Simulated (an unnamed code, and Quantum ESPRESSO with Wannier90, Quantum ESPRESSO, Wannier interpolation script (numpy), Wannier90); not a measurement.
## Do two codes agree on the Hall response of NaVSe2?

The same cell of NaVSe2 goes through two programs. Which numbers are robust?

Program: unnamed code, and Quantum ESPRESSO with Wannier90. Level of theory: PBE, plane waves, spinors with spin–orbit coupling; Wannier interpolation. Results are calculated unless marked as measured.

**1. The starting structure**

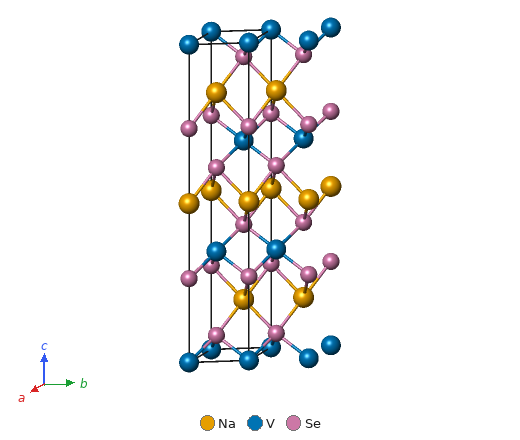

The starting structure, seen slightly off an axis (sodium orange, vanadium blue, selenium pink). 1×2×1 cells are drawn. This picture shows the conventional cell, with its axes. Bonds to atoms that aren't drawn are left out. Some periodic images of atoms are drawn too.

The cell is taken from the Materials Project. The cell comes from a database of computed structures and need not be a phase that has been made.

**2. Self-consistent run, the unnamed code**

Anomalous and spin Hall currents need spin–orbit coupling here, so the states are spinors from the start. The run fixes the density and the energy scale for the windows of the Wannier step. With the coupling on, the direction of the moments lowers the symmetry and decides which components may be finite. A path through the zone is solved too, as a test for the model.

Starting order: parallel moments, majority spin along (0.00, 0.00, 1.00).

The input, input.yaml:

```yaml
crystal:
  lattice:
    - [1.8815272839, 1.0863002839, 6.7705448474]
    - [-1.8815272839, 1.0863002839, 6.7705448474]
    - [0.0, -2.1726005677, 6.7705448474]
  atoms:
    - { symbol: Na, position: [0.5, 0.5, 0.5] }
    - { symbol: V, position: [0.0, 0.0, 0.0], spin: 2.0, spin_axis: [0.0, 0.0, 1.0] }
    - { symbol: Se, position: [0.2638869, 0.2638869, 0.2638869] }
    - { symbol: Se, position: [0.7361131, 0.7361131, 0.7361131] }
kpoints:
  mp_grid: { grid: [5, 5, 5] }
  band_path:
    path:
      - [0.0, 0.0, 0.0]
      - [0.5, 0.5, 0.5]
      - [0.8161715945, 0.1838284055, 0.5]
      - [0.5, -0.1838284055, 0.1838284055]
      - [0.5, 0.0, 0.0]
      - [0.0, 0.0, 0.0]
    npoints: 15
scf:
  occupations: { method: fermi_dirac, width: 0.05 }
  n_extra_bands: 12
  max_iter: 120
hamiltonian:
  xc: pbe
  pseudopotentials: { kind: nc_fr }
magnetization:
  noncollinear: true
  spin_orbit: true
basis:
  ecutwfc: 840.0
output:
  write_bands: true
  eigenvalues: true
checkpoint:
  write: ck
```

Run with:

```
$ dft run input.yaml --threads 4 --pin off --max-ram 9216MiB --backend cpu --events-out ev --progress --plain --runs-dir out
```

Numbers of over 12 decimals in the logs are rounded to 6 here.

What it wrote:

```text
Warning: basis.ecutwfc = 840 eV is below the records' recommended 1197.300995 eV, and the density's cutoff is lower with it unless basis.ecutrho_ratio is high enough to keep the records' density cutoff: compare with a run at a higher cutoff
[...]
k-point 0: bands = [... 50 lower, 8.5497, 8.6135, 8.7260, 8.7657, 8.8500, 10.4923, 10.4952, 10.7317, ... 8 higher]
  k-point 1: bands = [... 50 lower, 8.0815, 8.1394, 8.4829, 9.1258, 9.1913, 10.4536, 10.5398, 11.0099, ... 8 higher]
  k-point 2: bands = [... 50 lower, 7.1760, 7.2479, 8.3754, 8.9644, 9.1448, 10.2227, 10.8327, 11.2077, ... 8 higher]
  k-point 18: bands = [... 50 lower, 7.5593, 7.8750, 8.4390, 9.1284, 9.4216, 10.3730, 10.3908, 11.0660, ... 8 higher]
[key lines of the parts left out:]
SCF converged after 17 iterations
Magnetization: |M| = 2.0018 μB,  M = (+0.0000, +0.0000, +2.0018) μB
Free energy (F): -9850.200134 eV
Fermi energy:    9.093303 eV
```

Elapsed: 57 s, on 4 threads of Arm Neoverse V2, shared host; peak memory 1.5 GiB.

Read from the output:

| Quantity | Value |
| --- | --- |
| Fermi energy | 9.093 eV |
| magnetization | 2.002 μB |

The run ends ferromagnetic, in the typed pattern.

The cutoff lies under the one recommended for these potentials, to save time; total energies need not be converged at it.

**3. Overlaps and projections**

The dense sums are done on a tight-binding model made from this coarse mesh. The frozen window covers the Fermi energy, where the model has to be best; the outer window reaches high to give the trial orbitals states to project on.

Trial orbitals: V 4s, V 3d, Se 4s and Se 4p (28 spinor functions). The windows are counted from the Fermi energy of the run before: outer to 10.9 eV above it, frozen to 2.0 eV.

input.yaml, the sections that differ from step 2:

```yaml
kpoints:
  mp_grid: { grid: [5, 5, 5] }
checkpoint:
  read: ck
  post_process_only: true
output:
  wannier:
    kmesh: [4, 4, 4]
    projections:
      - { species: V, l: s, shell: 4 }
      - { species: V, l: d, shell: 3 }
      - { species: Se, l: s, shell: 4 }
      - { species: Se, l: p, shell: 4 }
    seedname: w
    disentanglement: { window: [-4.82, 20.03], frozen_window: [-4.82, 11.09] }
# crystal, scf, hamiltonian, magnetization, basis: as in step 2
```

What it wrote:

```text
[...]
Crystal: 4 atoms, lattice volume = 83.030 Å³
Basis set: ecut = 840 eV, 4587 PW (Γ), FFT grids on a1−a3, a2−a3, a3
Bands: 66, of which v1, the nominal top of the filled ones, is band 54 counted from 1 (53 counted from 0)
Symmetry: 6 space group operations + 6 with time reversal
[...]
k-points: 19 of 125 (time reversal used)
[...]
--- Band table (eV; the first three rows and the last of 19) ---
  k-point 0: bands = [... 50 lower, 8.5497, 8.6135, 8.7260, 8.7657, 8.8500, 10.4923, 10.4952, 10.7317, ... 8 higher]
  k-point 1: bands = [... 50 lower, 8.0815, 8.1394, 8.4829, 9.1258, 9.1913, 10.4536, 10.5398, 11.0099, ... 8 higher]
  k-point 2: bands = [... 50 lower, 7.1760, 7.2479, 8.3754, 8.9644, 9.1448, 10.2227, 10.8327, 11.2077, ... 8 higher]
  k-point 18: bands = [... 50 lower, 7.5593, 7.8750, 8.4390, 9.1284, 9.4216, 10.3730, 10.3908, 11.0660, ... 8 higher]
[key lines of the parts left out:]
Magnetization: |M| = 2.0018 μB,  M = (+0.0000, +0.0000, +2.0018) μB
Free energy (F): -9850.200134 eV
Fermi energy:    9.093303 eV
```

Wall time 2.6 min (4 threads); peak memory 1.7 GiB; 10 min of CPU time.

The run warns that some states missed the solver's threshold; the test on the path below shows whether that reached the model.

The run wrote the overlaps, projections and energies for the next step.

**4. Sums over the zone**

The Berry curvature peaks sharply where spin–orbit coupling splits states near the Fermi energy, so the sum is repeated on finer meshes, and a temperature smooths the occupation step.

A script picks the subspace from the projections, lowers the spread by a short descent, and takes spin and orbital operators from the orthonormalised projections. Pairs of states closer than 0.02 eV are damped in the spin and orbital sums (the key broadening serves the optics alone). Meshes are rounded to multiples of the Wannier mesh, and the results are averaged over the point group, which imposes its zeros and equalities. The tops of the windows are set anew from the energies on the Wannier mesh. Vectors are given as (σ_yz, σ_zx, σ_xy). The axis is that of the majority spin, which the programs print as a positive magnetization (up less down electrons); the magnetic moment of electrons points against their spin, so papers that count along it give the other sign.

The input, berry.in:

```
seed = w
model = projections
fermi_energy = 9.09330
temperature = 300
threads = 4
electrons = 18
moments = 0.000 -0.000 -0.005  0.000 -0.000 1.795  -0.000 0.000 -0.047  -0.000 0.000 -0.047
meshes = 24 24 24  52 52 52  80 80 80
reduce_mesh = true
outer_window = -4.82 19.91
frozen_window = -4.82 11.09
subspace_iterations = 15
spread_steps = 150
start = atomic
broadening = 0.1
plane = -0.5 -0.0 -0.5  1 0 0  0 0 1
plane_points = 61
node_window = 0.2
node_mesh = 14
tight_binding_limit = true
bands_file = bands.tsv
path = 0 0 0  0.5 0.5 0.5  0.81617159 0.18382841 0.5  0.5 -0.18382841 0.18382841  0.5 0 0  0 0 0
check_window = 1.5
```

Run with:

```
$ python berry.py berry.in
```

What it wrote:

```text
Wannier interpolation of Berry-phase quantities

 bands 82, functions 28, k-points 64 (4 4 4), neighbours 8
 states in the outer window: 36 to 45; frozen: 20 to 23
 subspace: Omega_I = 36.9351 A^2 after 15 iterations; least singular value of the projections 2.86e-01; spread descent 137 steps; share on the trial orbitals 0.9864
 total spread 43.9312 A^2
   n      centre (A)                     spread (A^2)
   1    0.0000    0.0000    0.0000     4.1526
   2    0.0000    0.0000    0.0000     4.4740
   3    0.0000    0.0000    0.0000     0.9704
   4    0.0000    0.0000    0.0000     1.3052
   5    0.0000    0.0000    0.0000     0.9888
   6    0.0000    0.0000    0.0000     0.9764
[...]
sums are averaged over 12 operations of the point group (6 with time reversal)
 Fermi level of the model for 18 electrons at 300 K: 9.0895 eV (-4 meV from the typed one)

 bands on the path within 1.5 eV of the Fermi level: miss against the run's own, r.m.s. 15.8 meV, largest 108 meV (850 levels)
 model ready after 11 s

 anomalous Hall conductivity at the Fermi level (S/cm)
   mesh            T = 0: yz          zx          xy    |  T: yz          zx          xy       seconds   points summed
   24   24   24          0.0         0.0       312.4  |         0.0         0.0       325.4       5.1     13824
   52   52   52          0.0         0.0       302.5  |         0.0         0.0       317.2       5.4     14784
   80   80   80          0.0         0.0       295.1  |         0.0         0.0       314.9      18.1     49984
 mesh 24 24 24: spin Hall z:xy x:yz y:zx    -142.0       0.7     -36.8; orbital    -138.3     413.0     449.7; Nernst   0.000   0.000   0.016
 mesh 52 52 52: spin Hall z:xy x:yz y:zx    -138.7       0.4     -34.4; orbital    -126.6     426.0     443.9; Nernst   0.000   0.000   0.232
 mesh 80 80 80: spin Hall z:xy x:yz y:zx    -137.9       0.3     -34.6; orbital    -128.6     424.3     445.0; Nernst   0.000   0.000   0.178
 without the off-diagonal position elements, mesh 52 52 52, at T:         0.0         0.0       316.1
 largest part removed by the averaging on the shifted mesh 24 24 24 (noise of model and mesh): ahc 3, shc 3, ohc 64

 at the Fermi level, T = 300 K: states below 18.000, density of states 6.834 /eV a cell
 anomalous Nernst conductivity yz zx xy (A/(m K)):     0.000     0.000     0.178
 plasma energies xx yy zz (eV):    1.498    1.498    0.960
 spin moment of the model (muB):    0.000    0.000    1.972
 orbital moment about the atoms (muB):   0.0000   0.0000  -0.1529
 spin Hall conductivity ((hbar/e) S/cm); rows current, columns field
   x         2.4        0.0        0.0
             0.0       -2.4        0.3
             0.0       34.6        0.0
   y         0.0       -2.4       -0.3
            -2.4        0.0        0.0
           -34.6        0.0        0.0
   z         0.0     -137.9        0.0
           137.9        0.0        0.0
             0.0        0.0        0.0
 orbital (atom-centred) Hall conductivity ((hbar/e) S/cm); rows current, columns field
   x       479.3        0.0        0.0
             0.0     -479.3      424.3
             0.0     -445.0        0.0
   y         0.0     -479.3     -424.3
          -479.3        0.0        0.0
           445.0        0.0        0.0
   z         0.0     -128.6        0.0
           128.6        0.0        0.0
             0.0        0.0        0.0
[...]
curvature map on 61 x 61 points: largest |Omega| x y z (A^2)      244.5      366.4      388.6

 touching points of neighbouring bands within 0.2 eV: 0 found (7 s; the search isn't exhaustive)
    k (fractional)              lower band  E-EF (eV)  Chern number

 done after 54 s
```

Wall time 54 s (4 threads); peak memory 0.31 GiB; 2.6 min of CPU time.

The model follows the run's bands within 1.5 eV of the Fermi energy to 16 meV r.m.s. and 108 meV at worst, inside the 50 and 400 meV that were set as limits.

On the meshes from coarse to fine the Hall conductivity along the spin axis at 300 K reads 325, 317 and 315 S/cm. The last step changes it by under 1 %, so at the Fermi energy the sum has settled for this model.

On the meshes from coarse to fine the spin Hall component z:xy at 300 K reads -142, -139 and -138 (hbar/e) S/cm. The last step changes it by under 1 %, so at the Fermi energy the sum has settled for this model.

T = 300 K, mesh [80, 80, 80]. Anomalous Hall conductivity, xy against shift of the Fermi energy, zero at the neutral filling:

```
shift of the Fermi energy (eV)  anomalous Hall conductivity, xy (S/cm)
                          -1.4                                   -35.2
                          -1.2                                    16.0
                          -1.0                                     190
                          -0.8                                     365
                          -0.6                                     250
                          -0.4                                    -517
                          -0.2                                   -84.8
                           0.0                                     315
                           0.2                                    28.8
                           0.4                                    -0.7
                           0.6                                    -0.2
                           0.8                                    -0.2
                           1.0                                    -1.1
                           1.2                                   -6.10
                           1.4                                    23.0
```

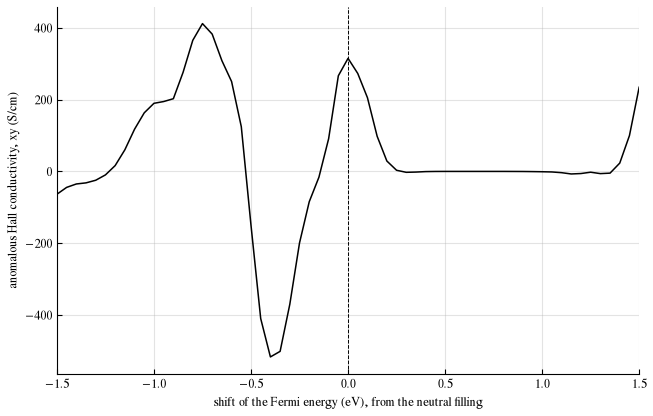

Anomalous Hall conductivity, xy against shift of the Fermi energy.

T = 300 K, mesh [80, 80, 80]. The spin Hall conductivity, z:xy by shift of the Fermi energy, zero at the neutral filling:

```csv
shift of the Fermi energy (eV),"spin Hall conductivity, z:xy ((hbar/e) S/cm)"
-1.4,215
-1.2,281
-1.0,263
-0.8,174
-0.6,109
-0.4,278
-0.2,46.6
0.0,-138
0.2,-10.6
0.4,1.6
0.6,1.3
0.8,1.3
1.0,0.8
1.2,1.50
1.4,15.3
```

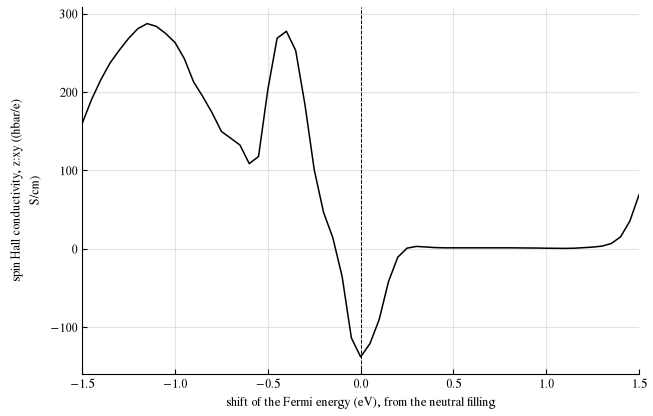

Spin Hall conductivity, z:xy against shift of the Fermi energy.

**5. Self-consistent run, Quantum ESPRESSO**

The second program starts from the same cell and the same pattern of moments (typed as fractions of the valence charge, somewhat larger).

Starting order: parallel moments, majority spin along (0.00, 0.00, 1.00).

The input, scf.in:

```
&control
  calculation = 'scf', prefix = 'w', outdir = './tmp', pseudo_dir = './pseudo'
/
&system
  ibrav = 0, nat = 4, ntyp = 3
  ecutwfc = 66
  occupations = 'smearing', smearing = 'fd', degauss = 0.003675
  nbnd = 67
  noncolin = .true., lspinorb = .true.
  starting_magnetization(2) = 0.231, angle1(2) = 0.0000, angle2(2) = 0.0000
/
&electrons
  conv_thr = 1e-09, mixing_beta = 0.4, mixing_mode = 'plain', electron_maxstep = 100
/
CELL_PARAMETERS angstrom
 1.88152728 1.08630028 6.77054485
 -1.88152728 1.08630028 6.77054485
 0.00000000 -2.17260057 6.77054485
ATOMIC_SPECIES
 Na 1.0 Na.upf
 V 1.0 V.upf
 Se 1.0 Se.upf
ATOMIC_POSITIONS crystal
 Na 0.50000000 0.50000000 0.50000000
 V 0.00000000 0.00000000 0.00000000
 Se 0.26388690 0.26388690 0.26388690
 Se 0.73611310 0.73611310 0.73611310
K_POINTS automatic
 5 5 5 0 0 0
```

Run with:

```
$ OMP_NUM_THREADS=1 mpirun -n 4 pw.x -nk 4 -in scf.in > scf.out
```

What it wrote:

```text
[excerpt: banner, timings and solver notes left out]
Program PWSCF v.7.5 starts
     bravais-lattice index     =            0
     lattice parameter (alat)  =      13.4371  a.u.
     unit-cell volume          =     560.3145 (a.u.)^3
     number of atoms/cell      =            4
     number of atomic types    =            3
     number of electrons       =        54.00
     number of Kohn-Sham states=           67
[...]
Called by *egterg:
     Called by h_psi:
     General routines
     Parallel routines
=------------------------------------------------------------------------------=
   JOB DONE.
=------------------------------------------------------------------------------=
=------------------------------------------------------------------------------=
   JOB DONE.
=------------------------------------------------------------------------------=
[key lines of the parts left out:]
total magnetization       =    -0.00    -0.00     2.00 Bohr mag/cell
!    total energy              =    -724.08601420 Ry
the Fermi energy is     9.0892 ev
convergence has been achieved in  13 iterations
```

Read from the output:

* Fermi energy: 9.089 eV
* magnetization: 0, 0, 2 μB
* absolute magnetization: 2.48 μB

The run ends ferromagnetic, in the typed pattern.

**6. States on the Wannier mesh**

This interface needs every point of a uniform mesh, without symmetry, and many empty states for the outer window.

The input, nscf.in:

```
&control
  calculation = 'nscf', prefix = 'w', outdir = './tmp', pseudo_dir = './pseudo', verbosity = 'low'
/
&system
  ibrav = 0, nat = 4, ntyp = 3
  ecutwfc = 66
  occupations = 'smearing', smearing = 'fd', degauss = 0.003675
  nbnd = 80
  noncolin = .true., lspinorb = .true.
  starting_magnetization(2) = 0.231, angle1(2) = 0.0000, angle2(2) = 0.0000
  nosym = .true., noinv = .true.
/
&electrons
  conv_thr = 1e-09, mixing_beta = 0.4, mixing_mode = 'plain', electron_maxstep = 100, diago_full_acc = .true.
/
CELL_PARAMETERS angstrom
 1.88152728 1.08630028 6.77054485
 -1.88152728 1.08630028 6.77054485
 0.00000000 -2.17260057 6.77054485
ATOMIC_SPECIES
 Na 1.0 Na.upf
 V 1.0 V.upf
 Se 1.0 Se.upf
ATOMIC_POSITIONS crystal
 Na 0.50000000 0.50000000 0.50000000
 V 0.00000000 0.00000000 0.00000000
 Se 0.26388690 0.26388690 0.26388690
 Se 0.73611310 0.73611310 0.73611310
K_POINTS crystal
64
 0.0000000000 0.0000000000 0.0000000000 0.01562500
 0.0000000000 0.0000000000 0.2500000000 0.01562500
 0.0000000000 0.0000000000 0.5000000000 0.01562500
 ... (the rest of the uniform mesh)
```

Run with:

```
$ OMP_NUM_THREADS=1 mpirun -n 4 pw.x -nk 4 -in nscf.in > nscf.out
```

What it wrote:

```text
[excerpt: banner, timings and solver notes left out]
[banner, memory and clock lines left out]
     bravais-lattice index     =            0
     lattice parameter (alat)  =      13.4371  a.u.
     unit-cell volume          =     560.3145 (a.u.)^3
     number of atoms/cell      =            4
     number of atomic types    =            3
     number of electrons       =        54.00
     number of Kohn-Sham states=           80
     kinetic-energy cutoff     =      66.0000  Ry
     charge density cutoff     =     264.0000  Ry
[...]
4.1819   4.3871   6.1161   6.2400   6.5422   6.7159   7.1975   7.2063
     8.3852   8.3912   8.4287   8.5196   8.7199   8.8039   8.9347  10.4890
    10.4922  10.9273  11.4484  11.5873  12.2966  12.3945  12.9133  13.0723
    13.5538  13.8424  15.7574  16.0299  16.6344  16.6666  16.9763  16.9991
    18.6835  18.6923  18.9720  18.9796  19.9129  20.1686  20.2395  20.3826
     the Fermi energy is     9.0826 ev
     (compare with:     9.0892 eV, computed in scf)
     XML data file, pseudopotentials, collected wavefunctions
```

Hardware: 4 MPI ranks.

**7. Overlaps, projections and spin matrices**

Overlaps between neighbouring points give spreads and the position operator; the spin matrices serve the spin current.

The input, pw2wan.in:

```
&inputpp
  outdir = './tmp', prefix = 'w', seedname = 'w'
  write_mmn = .true., write_amn = .true., write_spn = .true., spn_formatted = .true.
/
```

Run with:

```
$ OMP_NUM_THREADS=1 mpirun -n 4 pw2wannier90.x -in pw2wan.in > pw2wannier90.out
```

What it wrote:

```text
[excerpt: banner, timings and solver notes left out]
[banner, memory and clock lines left out]
     Reading nscf_save data
     ./tmp/w.save/
     IMPORTANT: XC functional enforced from input :
     Exchange-correlation= PBE
                           (   1   4   3   4   0   0   0)
     Any further DFT definition will be discarded
     Please, verify this is what you really want
     Reading collected, re-writing distributed wavefunctions
      Spin CASE ( non-collinear )
  Wannier mode is: standalone
  -----------------
  *** Reading nnkp
  -----------------
[...]
0.000000    0.000000    0.000000  2  1  1    1.000000
[... cut ...]
  *** Compute  A projections
  Number of local k points =       64
  AMN calculated
  ---------------
  *** Compute  M
  ---------------
  Number of local k points =       64
  MMN calculated
  ------------------
  *** Compute  Spin
  ------------------
  Number of local k points =       64
  SPIN calculated
  *** Orbital terms are not computed
  *** SHC terms are not computed
  ----------------
  *** Write bands
  ----------------
  *** Plot info is not printed
  *** Parity info is not printed
  ------------
  *** Stop pp
  ------------
     Internal routines:
     Internal routines:
```

(Part 1 of 2 ends here.)

[Logs and program files are shortened in this print: banners, set-up blocks, solver, clock and traceback lines can be left out without a mark of their own.]

[Logs are printed without paths, hosts, clocks, repeated set-up lines and the standing remarks that a program may print on its own settings, such as how far it seeks lower states.]

[Hosts, paths, dates, database ids (printed as entryN), source tags and the programs' standing remarks are cut or masked in the printed files.]

[Where a cell is said to come from a database of computed structures, the database is the Materials Project.]

[Lattice constants of own cells that a recipe calls measured were typed without a cited source.]
